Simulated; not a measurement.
# The band structure of Tl

A slab with the composition Tl, 13.7 Å thick; a = 3.456 Å in the plane. These bands were calculated with the PBEsol functional and spin–orbit coupling (a plane-wave cutoff of 420 eV and 12 × 12 × 1 k-points). Zero is the Fermi level.

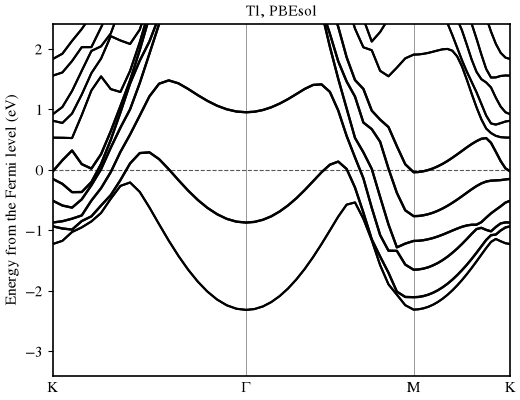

Five bands cross the Fermi level on these lines, each for both spins, so there is no gap. The lowest of them runs from −2.11 eV at M to 0.28 eV between K and Γ (about 50 % of the way from K). Another, higher up, runs from −1.66 eV at M to 1.48 eV between Γ and K (about 40 % of the way from Γ).

Cost of the run (SCF and bands, PBEsol, spin-orbit, Tl, 6 atoms, k-mesh 12×12×1, cutoff 420 eV): 7.5 min of wall time on 2 threads of Arm Neoverse V1, shared host.
